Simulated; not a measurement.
# Which axis? Three views of MgCdTe₂

MgCdTe₂, tetragonal, space group P4̄m2 (No. 115); a = 4.580 Å and c = 6.436 Å. Cell and atoms were relaxed with PBEsol.

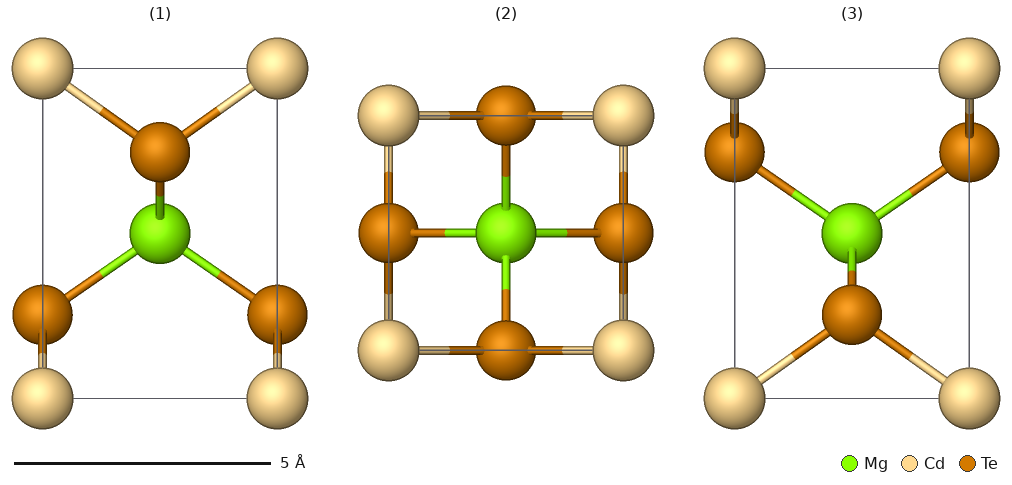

## Exercises

1. Which panel looks down c?

## Answers

1. Panel (2). Down c the outline of a tetragonal cell is a square, 4.58 Å on a side. The other two show rectangles of 4.58 by 6.44 Å.

Atoms that lie behind one another merge in such a view: the 13 balls drawn show at 8 places down a, 8 places down b and 9 places down c.

The run says nothing on whether this crystal structure is the stable one.

Run time: 12 s on 4 threads of Intel Xeon Platinum 8488C (Sapphire Rapids), shared host (cell relaxation, PBEsol, MgCdTe2, 4 atoms, k-mesh 6×6×4, cutoff 420 eV).
